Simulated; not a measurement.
# Optical response of MgO

Periclase (MgO), cubic, space group Fm3̄m (No. 225); a = 4.217 Å. The program computed the response with LDA, from independent transitions between the bands, on a mesh of 14 × 14 × 14 k-points with the bands interpolated in between, with Gaussian lines of 0.17 eV full width.

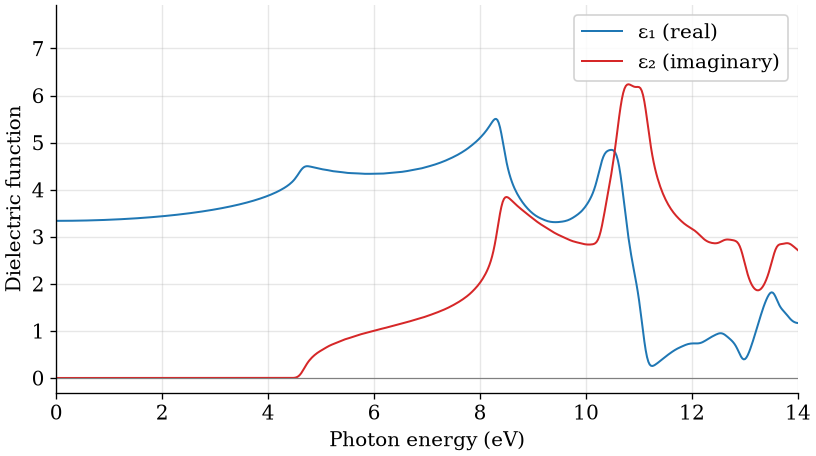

With the ions held still, the dielectric constant at zero frequency is 3.34; its root, 1.83, is the refractive index between the lattice vibrations and the gap. ε₂ is largest at 10.8 eV, where it reaches 6.24, with a further clear peak at 8.5 eV. The smallest vertical gap is 4.63 eV; what little ε₂ shows below it comes from the line width.

No excitons are included, and in a crystal with so wide a gap they dominate the measured onset. Local fields are left out too. LDA as a rule gives too small a gap, so direct absorption probably starts at a higher energy in the real crystal.

The run (SCF, optical response and bands, LDA, MgO, 2 atoms, k-mesh 9×9×9, cutoff 420 eV, dense mesh 14×14×14) took 2.8 s on 4 threads of Arm Neoverse V2, shared host.
